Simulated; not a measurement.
# Match the bands to the compounds

ZrS₂ and ZrSe₂ in single layers of one structure, both from a PBE calculation by the program. They differ in one element alone, S and Se, which stand in one column of the periodic table. Each panel has its zero at its own valence-band top.

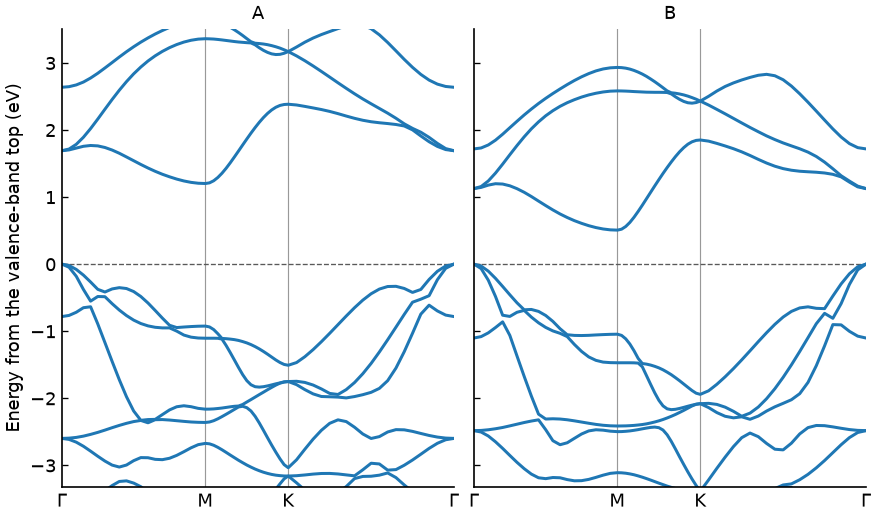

**Which panel shows which compound? The gap falls down the column in these runs.**

A is ZrS₂ and B is ZrSe₂.

| compound | a (Å) | gap on the path (eV) | kind | valence top | conduction bottom |
| --- | --- | --- | --- | --- | --- |
| ZrS₂ | 3.69 | 1.20 | indirect | Γ | M |
| ZrSe₂ | 3.80 | 0.51 | indirect | Γ | M |

Both gaps are indirect on this path. Spin–orbit coupling is left out, which matters most for the heaviest of them.

Run times and hardware (SCF and bands, PBE, 3 atoms, k-mesh 8×8×1, cutoff 420 eV), on shared hosts:

| formula | hardware | wall time |
| --- | --- | --- |
| ZrS2 | 4 threads of Intel Xeon 6975P-C (Granite Rapids) | 1.5 s |
| ZrSe2 | 4 threads of AMD EPYC 9R45 (Zen 5) | 2.2 s |
